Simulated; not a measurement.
**Preparing SiC (P6_3mc) as a host crystal**

Before any defect goes in: SiC (P6_3mc) at rest, and how it screens a charge.

Main program and level: unnamed code; plane-wave PAW DFT, r2SCAN; relaxation of the host's cell and atoms, in the first sound run; inputs show where later runs differ.

## (1) The starting structure

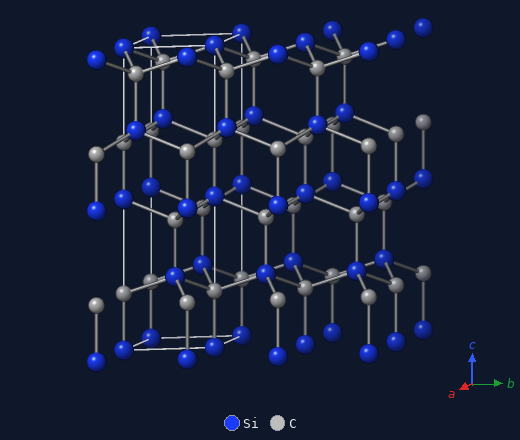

The starting structure, seen slightly off an axis (silicon blue, carbon light grey). 2×3×1 cells are drawn. Bonds to atoms that aren't drawn are left out. Some periodic images of atoms are drawn too.

## (2) Host cell relaxation

Lattice and positions are set free, within the symmetry that the program keeps.

The input, cell/input.yaml:

```yaml
crystal:
  lattice:
    - [3.0780679, 0.0, 0.0]
    - [-1.539034, 2.665685, 0.0]
    - [0.0, 0.0, 10.0759466]
  atoms:
    - { symbol: Si, position: [0.0, 0.0, 0.4998397] }
    - { symbol: Si, position: [0.33333333, 0.66666667, 0.2499116] }
    - { symbol: Si, position: [0.66666667, 0.33333333, 0.7499116] }
    - { symbol: Si, position: [0.0, 0.0, 0.9998397] }
    - { symbol: C, position: [0.0, 0.0, 0.1873034] }
    - { symbol: C, position: [0.0, 0.0, 0.6873034] }
    - { symbol: C, position: [0.33333333, 0.66666667, 0.4379453] }
    - { symbol: C, position: [0.66666667, 0.33333333, 0.9379453] }
basis:
  ecutwfc: 500
  xc_grid: 2
hamiltonian:
  xc: r2scan
kpoints:
  mp_grid: { grid: [10, 10, 3] }
scf:
  occupations: { method: fixed }
  max_iter: 100
relax:
  f_tol: 0.005
  max_steps: 60
  cell: {}
output:
  forces: true
  stress: true
checkpoint:
  write: "../cell.run"
  compress: false
  write_wavefunctions: false
  write_every: 100000
```

Started as:

```console
> dft run input.yaml --threads 12 --pin off --max-ram 56524MiB --backend cuda --events-out ev --progress --plain --runs-dir out
```

Numbers of over 12 decimals in the logs are rounded to 6 here.

Output:

```text
Engine: dft, aarch64-unknown-linux-gnu
[...]
Pseudopotential: Si, paw, valence charge 4, recommended cutoff 500 eV (meta_gga), Si.paw
Pseudopotential: C, paw, valence charge 4, recommended cutoff 500 eV (meta_gga), C.paw
Functional definition: r2SCAN
[...]
Crystal: 8 atoms, lattice volume = 82.675 Å³
Basis set: ecut = 500 eV, 2137 PW (Γ), exchange–correlation on 48×48×150 points (8 copies of the dense FFT grid, shifted against one another)
Bands: 24, of which v1, the nominal top of the filled ones, is band 16 counted from 1 (15 counted from 0)
[...]
Space group: P63mc (ITA 186), of the structure as read, at distance tolerance 4.4e-5 Å
k-points: 28 of 300 (time reversal used)
[...]
Functional: x = r2scan, c = r2scan; τ floored in thin density (d = 2e-4 eV/Å³)
[...]
SCF 4 converged in 4 iterations: F = -3565.335628 eV  dr2 = 6.68e-12
relax step   4: F+E_penalty+E_count = -3565.33562833 eV  Δ(F+E_penalty+E_count) = +6.000e-6 eV  max|allowed force component| = 1.447e-3 eV/Å  Δτ_max = 0.0000 Å  P = -0.011 GPa  Ω = 82.658 Å³  stress o [...]
basis re-selected at this cell: Δ(F+E_penalty+E_count) = +6.000e-6 eV, ΔP = +0.000 GPa vs the last step (what re-selecting the basis moved, of the pressure what is left beyond the Pulay correction tha [...]
SCF converged after 4 iterations
Free energy (F): -3565.335628 eV
[...]
Fermi energy:    9.448763 eV
--- Per-component energies (eV) ---
[...]
--- Forces (eV/Å), atoms counted from 1 ---
[...]
--- Stress (GPa, compression-positive) ---
       -0.010075       0.000000       0.000000
        0.000000      -0.010075       0.000000
        0.000000       0.000000      -0.011606
  P = ⅓ Tr σ = -0.0106 GPa (-0.106 kbar)
--- Band table (eV; the first three rows and the last of 28) ---
[...]
--- Relaxed structure (3 steps of the walk, 3 accepted, 1 SCFs on fresh bases) ---
[...]
```

Elapsed: 2.1 s, on 1 × NVIDIA GB200 with 12 threads of Arm Neoverse V2, shared host; peak memory 1.2 GiB; 4.2 s of CPU time.

Little changed from the start: no atom moved by 0.005 Å and no cell edge by 0.1 %.

Numbers from this step:

* pressure: -0.01059 GPa

## (3) Dielectric tensors of the host

The response to a uniform electric field gives the electronic dielectric tensor.

This step: plane-wave PAW DFPT, PBEsol; dielectric tensors, Born charges and zone-centre modes of the host.

The input, eps/input.yaml:

```yaml
crystal:
  lattice:
    - [3.0776350244, 2.89e-08, 0.0]
    - [-1.5388175372, 2.6653101003, 0.0]
    - [0.0, 0.0, 10.076679286]
  atoms:
    - { symbol: Si, position: [0.0, 0.0, 0.4998525669] }
    - { symbol: Si, position: [0.3333333333, 0.6666666667, 0.2499186222] }
    - { symbol: Si, position: [0.6666666667, 0.3333333333, 0.7499186222] }
    - { symbol: Si, position: [0.0, 0.0, 0.9998525669] }
    - { symbol: C, position: [0.0, 0.0, 0.1872834146] }
    - { symbol: C, position: [0.0, 0.0, 0.6872834146] }
    - { symbol: C, position: [0.3333333333, 0.6666666667, 0.4379453963] }
    - { symbol: C, position: [0.6666666667, 0.3333333333, 0.9379453963] }
basis:
  ecutwfc: 420
hamiltonian:
  xc: pbesol
kpoints:
  mp_grid: { grid: [9, 9, 3] }
scf:
  occupations: { method: fixed }
  max_iter: 100
phonons:
  method: dfpt
  dielectric: true
  rigid_motions: translations
```

Output:

```text
[...]
Crystal: 8 atoms, lattice volume = 82.658 Å³
Basis set: ecut = 420 eV, 1605 PW (Γ), exchange–correlation on 48×48×144 points (8 copies of the dense FFT grid, shifted against one another)
Bands: 24, of which v1, the nominal top of the filled ones, is band 16 counted from 1 (15 counted from 0)
[...]
k-points: 70 of 243 (irreducible under 2 space group operations, time reversal used)
[...]
SCF iter   1: F=—  HF=-3474.856992 eV  |F-HF|=—  |Δ(HF+E_count)|=         —  Δρ=8.56e-3  dr2=7.36e-2  ethr=1.77e-3  ⟨swp⟩=4.3  Hψ=7767  notcnv=0  defer=401
[...]
SCF iter   2: F=—  HF=-3474.836222 eV  |F-HF|=—  |Δ(HF+E_count)|=   2.08e-2  Δρ=2.43e-3  dr2=3.88e-3  ethr=2.30e-4  ⟨swp⟩=2.4  Hψ=3286  notcnv=0  defer=420
[...]
SCF iter   9: F=-3474.835159 eV  HF=-3474.835159 eV  |F-HF|=8.64e-12  |Δ(HF+E_count)|=  6.63e-10  Δρ=1.52e-7  dr2=1.09e-11  ethr=1.00e-12  ⟨swp⟩=11.0  Hψ=11826  notcnv=0
SCF 1 converged in 9 iterations: F = -3474.835159 eV  dr2 = 1.09e-11
[...]
SCF 1 converged in 3 iterations: F = -3474.822396 eV  dr2 = 2.31e-8
[...]
SCF converged after 9 iterations
[...]
```

The job ended after 9.3 s (1 × NVIDIA GB200 with 12 threads; peak memory 2.1 GiB; 33 s of CPU time).

Electronic dielectric tensor:

```
7.09 0.00 0.00
0.00 7.09 0.00
0.00 0.00 7.40
```

Static dielectric tensor:

```
10.40  0.00  0.00
 0.00 10.40  0.00
 0.00  0.00 11.11
```

The principal values of the electronic dielectric tensor are 7.09, 7.09 and 7.40. The principal values of the static dielectric tensor are 10.40, 10.40 and 11.11.

## (4) Primitive cell on a dense mesh

A dense mesh gives the host's converged energy, against which the supercell's sampling is tested.

This step: plane-wave PAW DFT, r2SCAN; single point of the host's primitive cell on a dense mesh.

dense/input.yaml, as its differences from eps/input.yaml of step 3:

```diff
@@ -15,13 +15,10 @@
 basis:
-  ecutwfc: 420
+  ecutwfc: 500
+  xc_grid: 2
 hamiltonian:
-  xc: pbesol
+  xc: r2scan
 kpoints:
-  mp_grid: { grid: [9, 9, 3] }
+  mp_grid: { grid: [10, 10, 3] }
 scf:
-  occupations: { method: fixed }
-  max_iter: 100
-phonons:
-  method: dfpt
-  dielectric: true
-  rigid_motions: translations
+  occupations: { method: fermi_dirac, width: 0.01 }
+  max_iter: 80
```

Output:

```text
[...]
Crystal: 8 atoms, lattice volume = 82.658 Å³
Basis set: ecut = 500 eV, 2137 PW (Γ), exchange–correlation on 48×48×150 points (8 copies of the dense FFT grid, shifted against one another)
Bands: 24, of which v1, the nominal top of the filled ones, is band 16 counted from 1 (15 counted from 0)
[...]
k-points: 28 of 300 (time reversal used)
[...]
SCF iter   2: F=—  HF=-3565.335975 eV  |F-HF|=—  |Δ(HF+E_count)|=   1.77e-1  Δρ=3.99e-3  dr2=7.32e-3  dr2_τ=1.32e-4  ethr=5.77e-5  ⟨swp⟩=3.0  Hψ=1568  notcnv=0  defer=112
[...]
automatic band count: iteration 3 solves 20 bands in place of 24: the levels show a gap, and the empty bands left out lie too high to hold charge; the band table lists the bands solved (type scf.n_ext [...]
[...]
SCF iter   7: F=—  HF=-3565.335628 eV  |F-HF|=—  |Δ(HF+E_count)|=   2.62e-7  Δρ=2.34e-5  dr2=3.71e-7  dr2_τ=4.97e-9  ethr=3.95e-9  ⟨swp⟩=2.6  Hψ=909  notcnv=0
SCF iter   8: F=-3565.335628 eV  HF=-3565.335628 eV  |F-HF|=2.02e-9  |Δ(HF+E_count)|=   4.93e-8  Δρ=6.71e-6  dr2=2.80e-8  dr2_τ=3.13e-10  ethr=3.13e-10  ⟨swp⟩=1.0  Hψ=1651  notcnv=0
SCF 1 converged in 8 iterations: F = -3565.335628 eV  dr2 = 2.80e-8
[...]
SCF converged after 8 iterations
Free energy (F): -3565.335628 eV
[...]
Fermi energy:    10.745852 eV
[...]
```

Wall time 2 s (1 × NVIDIA GB200 with 12 threads); peak memory 1.1 GiB.

## (5) Self-consistent run

This step: plane-wave PAW DFT, r2SCAN; single point of the defect-free supercell, a test of its k-points.

System of this step: SiC (P6_3mc). The cell holds 256 atoms: 128 Si and 128 C. Its edges and angles: a = 12.311 Å, b = 12.311 Å, c = 20.153 Å, α = 90.0°, β = 90.0°, γ = 120.0°.

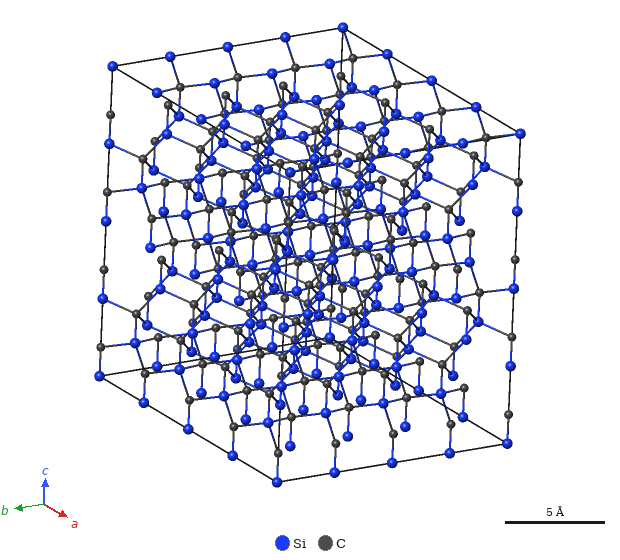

The cell of this step (silicon blue, carbon dark grey). Bonds to atoms that aren't drawn are left out. Some periodic images of atoms are drawn too.

The input, pristine.sampling/input.yaml:

```yaml
crystal:
  lattice:
    - [12.3105400975, 1.155e-07, 0.0]
    - [-6.1552701487, 10.661240401, 0.0]
    - [0.0, 0.0, 20.1533585719]
  atoms:
    - { symbol: Si, position: [0.0, 0.0, 0.2499262834] }
    - { symbol: Si, position: [0.0833333333, 0.1666666667, 0.1249593111] }
    - { symbol: Si, position: [0.1666666667, 0.0833333333, 0.3749593111] }
    - { symbol: Si, position: [0.0, 0.0, 0.4999262834] }
    - { symbol: C, position: [0.0, 0.0, 0.0936417073] }
    - { symbol: C, position: [0.0, 0.0, 0.3436417073] }
    - { symbol: C, position: [0.0833333333, 0.1666666667, 0.2189726982] }
    - { symbol: C, position: [0.1666666667, 0.0833333333, 0.4689726982] }
    - { symbol: Si, position: [0.0, 0.0, 0.7499262834] }
    - { symbol: Si, position: [0.0833333333, 0.1666666667, 0.6249593111] }
    - { symbol: Si, position: [0.1666666667, 0.0833333333, 0.8749593111] }
    - { symbol: Si, position: [0.0, 0.0, 0.9999262834] }
    - { symbol: C, position: [0.0, 0.0, 0.5936417073] }
    - { symbol: C, position: [0.0, 0.0, 0.8436417073] }
    - { symbol: C, position: [0.0833333333, 0.1666666667, 0.7189726982] }
    - { symbol: C, position: [0.1666666667, 0.0833333333, 0.9689726982] }
    - { symbol: Si, position: [0.0, 0.25, 0.2499262834] }
    - { symbol: Si, position: [0.0833333333, 0.4166666667, 0.1249593111] }
    - { symbol: Si, position: [0.1666666667, 0.3333333333, 0.3749593111] }
    - { symbol: Si, position: [0.0, 0.25, 0.4999262834] }
    - { symbol: C, position: [0.0, 0.25, 0.0936417073] }
    - { symbol: C, position: [0.0, 0.25, 0.3436417073] }
    - { symbol: C, position: [0.0833333333, 0.4166666667, 0.2189726982] }
    - { symbol: C, position: [0.1666666667, 0.3333333333, 0.4689726982] }
    - { symbol: Si, position: [0.0, 0.25, 0.7499262834] }
    - { symbol: Si, position: [0.0833333333, 0.4166666667, 0.6249593111] }
    - { symbol: Si, position: [0.1666666667, 0.3333333333, 0.8749593111] }
    - { symbol: Si, position: [0.0, 0.25, 0.9999262834] }
    - { symbol: C, position: [0.0, 0.25, 0.5936417073] }
    - { symbol: C, position: [0.0, 0.25, 0.8436417073] }
[... 220 atom lines left out ...]
    - { symbol: Si, position: [0.9166666667, 0.8333333333, 0.8749593111] }
    - { symbol: Si, position: [0.75, 0.75, 0.9999262834] }
    - { symbol: C, position: [0.75, 0.75, 0.5936417073] }
    - { symbol: C, position: [0.75, 0.75, 0.8436417073] }
    - { symbol: C, position: [0.8333333333, 0.9166666667, 0.7189726982] }
    - { symbol: C, position: [0.9166666667, 0.8333333333, 0.9689726982] }
basis:
  ecutwfc: 500
  xc_grid: 2
hamiltonian:
  xc: r2scan
kpoints:
  mp_grid: { grid: [1, 1, 1] }
scf:
  occupations: { method: fermi_dirac, width: 0.01 }
  max_iter: 80
```

Output:

```text
[...]
Crystal: 256 atoms, lattice volume = 2645.040 Å³
Basis set: ecut = 500 eV, 67141 PW (Γ), exchange–correlation on 180×180×300 points (8 copies of the dense FFT grid, shifted against one another)
Bands: 768, of which v1, the nominal top of the filled ones, is band 512 counted from 1 (511 counted from 0)
[...]
k-points: 1
[...]
SCF iter   2: F=—  HF=-114082.870835 eV  |F-HF|=—  |Δ(HF+E_count)|=    5.97e0  Δρ=4.98e-3  dr2=4.58e-1  dr2_τ=6.96e-3  ethr=9.87e-5  ⟨swp⟩=3.0  Hψ=1408  notcnv=0  defer=250
[...]
SCF iter   6: F=—  HF=-114082.839250 eV  |F-HF|=—  |Δ(HF+E_count)|=   1.28e-5  Δρ=1.62e-5  dr2=5.25e-6  dr2_τ=3.38e-7  ethr=3.86e-9  ⟨swp⟩=2.0  Hψ=995  notcnv=0  defer=75
SCF iter   7: F=-114082.839251 eV  HF=-114082.839251 eV  |F-HF|=2.30e-8  |Δ(HF+E_count)|=   1.05e-6  Δρ=1.46e-6  dr2=5.52e-8  dr2_τ=3.05e-9  ethr=9.77e-11  ⟨swp⟩=3.0  Hψ=1596  notcnv=0
SCF 1 converged in 7 iterations: F = -114082.839251 eV  dr2 = 5.52e-8
[...]
SCF converged after 7 iterations
Free energy (F): -114082.839251 eV
[...]
Fermi energy:    10.762344 eV
[...]
```

Wall time 2.6 s (1 × NVIDIA GB200 with 12 threads); peak memory 1.7 GiB; 5 s of CPU time.

Numbers from this step:

| Item | Value |
| --- | --- |
| energy over dense mesh | 0.03086 eV/atom |

## (6) Defect free supercell relaxed from its symmetric sites

This cell, the one that will hold the defects, is built from the relaxed host. Its coarser k-points can move the atoms a little, so it is relaxed from the symmetric sites, as the reference for the test of stability.

This step: plane-wave PAW DFT, r2SCAN; relaxation of the defect-free supercell from its symmetric sites.

pristine.symmetric/input.yaml, as its differences from pristine.sampling/input.yaml of step 5:

```diff
@@ -53 +53,12 @@
   max_iter: 80
+output:
+  forces: true
+relax:
+  f_tol: 0.01
+  max_steps: 60
+  escape_saddle: false
+checkpoint:
+  write: "../pristine.symmetric.run"
+  compress: false
+  write_wavefunctions: false
+  write_every: 100000
```

Output:

```text
[...]
Crystal: 256 atoms, lattice volume = 2645.040 Å³
Basis set: ecut = 500 eV, 67141 PW (Γ), exchange–correlation on 180×180×300 points (8 copies of the dense FFT grid, shifted against one another)
Bands: 768, of which v1, the nominal top of the filled ones, is band 512 counted from 1 (511 counted from 0)
[...]
k-points: 1
[...]
SCF iter   7: F=-114082.839251 eV  HF=-114082.839251 eV  |F-HF|=2.30e-8  |Δ(HF+E_count)|=   1.05e-6  Δρ=1.46e-6  dr2=5.50e-8  dr2_τ=3.04e-9  ethr=2.44e-10  ⟨swp⟩=4.0  Hψ=1627  notcnv=0
SCF 1 converged in 7 iterations: F = -114082.839251 eV  dr2 = 5.50e-8
[...]
relax step   1: F+E_penalty+E_count = -114082.83925060 eV  Δ(F+E_penalty+E_count) = +0.000e0 eV  max|allowed force component| = 4.279e-2 eV/Å  Δτ_max = 0.0000 Å  (7 SCF iters, dr2 threshold 2.50e-6 eV [...]
[...]
SCF iter   1: F=—  HF=-114082.844404 eV  |F-HF|=—  |Δ(HF+E_count)|=         —  Δρ=9.09e-5  dr2=2.08e-4  dr2_τ=2.04e-4  ethr=1.88e-8  ⟨swp⟩=2.0  Hψ=1745  notcnv=0  defer=75
[...]
relax step   3: F+E_penalty+E_count = -114082.84417603 eV  Δ(F+E_penalty+E_count) = -1.938e-3 eV  max|allowed force component| = 2.048e-3 eV/Å  Δτ_max = 0.0007 Å  (5 SCF iters, accepted)
[...]
SCF 4 converged in 2 iterations: F = -114082.844176 eV  dr2 = 1.73e-9
[...]
SCF converged after 2 iterations
[...]
```

Wall time 6 s (1 × NVIDIA GB200 with 12 threads); peak memory 1.8 GiB; 13 s of CPU time.

No atom moved by 0.005 Å in the relaxation.

## (7) Defect free supercell relaxed from displaced atoms

This step: plane-wave PAW DFT, r2SCAN; relaxation of the defect-free supercell from random displacements, a test of the host's stability.

pristine.rattled/input.yaml, as its differences from pristine.symmetric/input.yaml of step 6:

```diff
@@ -57,6 +57,6 @@
   f_tol: 0.01
-  max_steps: 60
-  escape_saddle: false
+  max_steps: 120
+  random_displacement: { amplitude: 0.08, seed: 1986 }
 checkpoint:
-  write: "../pristine.symmetric.run"
+  write: "../pristine.rattled.run"
   compress: false
```

Output:

```text
[...]
Crystal: 256 atoms, lattice volume = 2645.040 Å³
Basis set: ecut = 500 eV, 67141 PW (Γ), exchange–correlation on 180×180×300 points (8 copies of the dense FFT grid, shifted against one another)
Bands: 768, of which v1, the nominal top of the filled ones, is band 512 counted from 1 (511 counted from 0)
[...]
k-points: 1
[...]
SCF 1 converged in 7 iterations: F = -114060.862569 eV  dr2 = 2.50e-7
[...]
relax step   1: F+E_penalty+E_count = -114060.86256880 eV  Δ(F+E_penalty+E_count) = +0.000e0 eV  max|allowed force component| = 3.557e0 eV/Å  Δτ_max = 0.0000 Å  (7 SCF iters, dr2 threshold 2.50e-6 eV, [...]
[...]
relax step   6: F+E_penalty+E_count = -114082.84420179 eV  Δ(F+E_penalty+E_count) = -4.889e-9 eV  max|allowed force component| = 1.994e-3 eV/Å  Δτ_max = 0.0000 Å  (2 SCF iters, accepted)
[...]
SCF 7 converged in 2 iterations: F = -114082.844202 eV  dr2 = 1.83e-9
SCF converged after 2 iterations
[...]
```

Elapsed: 7.7 s, on 1 × NVIDIA GB200 with 12 threads; peak memory 1.8 GiB; 24 s of CPU time.

The steps of the relaxation:

```
step  energy less that of the first step (eV)  largest force component (eV/Å)
   1                                   0.0000                          3.5568
   2                                 -16.4086                          2.1718
   3                                 -21.9788                          0.0457
   4                                 -21.9788                          0.0457
   5                                 -21.9816                          0.0020
   6                                 -21.9816                          0.0020
```

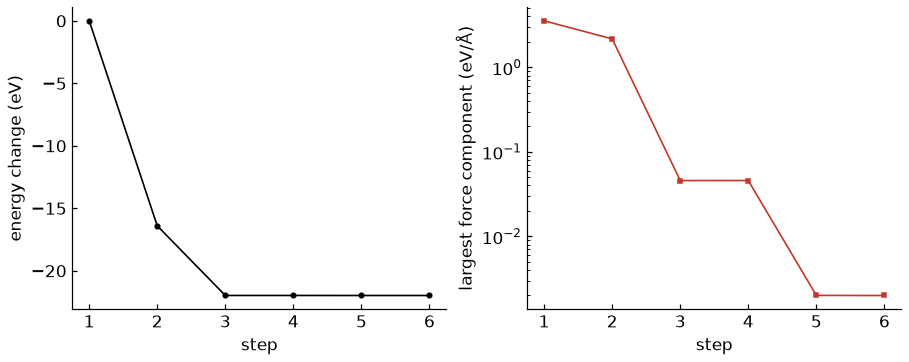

Energy and largest force along the relaxation.

The relaxation ends 86 meV an atom lower than the displaced start, with a largest force component of 0.0020 eV/Å.

## (8) Outcome

| Item | Value |
| --- | --- |
| primitive cell vectors, lengths | 3.078, 3.078, 10.077 Å |
| electronic dielectric constant | principal values (7.09, 7.09, 7.40) |
| static dielectric constant | principal values (10.40, 10.40, 11.11) |
| gap on the k-mesh of the response run (PBEsol) | 2.23 eV |
| supercell relaxed in its symmetry less the displaced and relaxed one | 0.000 eV |
| energy an atom at the zone centre alone less that on the dense mesh | 0.031 eV |

Step 7: The energy fell by 21.982 eV from the randomly displaced start; the atoms end within 0.005 Å of the sites as typed, once the mean shift is taken out. The displaced cell ends within 0.01 eV of the symmetric one relaxed in its symmetry, so no lower structure shows in this supercell. The k-mesh can miss the band edges, so this gap is an upper bound at this level. All at zero temperature.

[Logs are printed without paths, hosts, clocks, repeated set-up lines and the standing remarks that a program may print on its own settings, such as how far it seeks lower states.]

[Hosts, paths, dates, database ids (printed as entryN), source tags and the programs' standing remarks are cut or masked in the printed files.]

[Runs of the host that timed out are not shown.]

[For some hosts the program warned that the k-mesh of the response run may be too coarse for force constants and the static dielectric constant; such warnings are not always shown.]
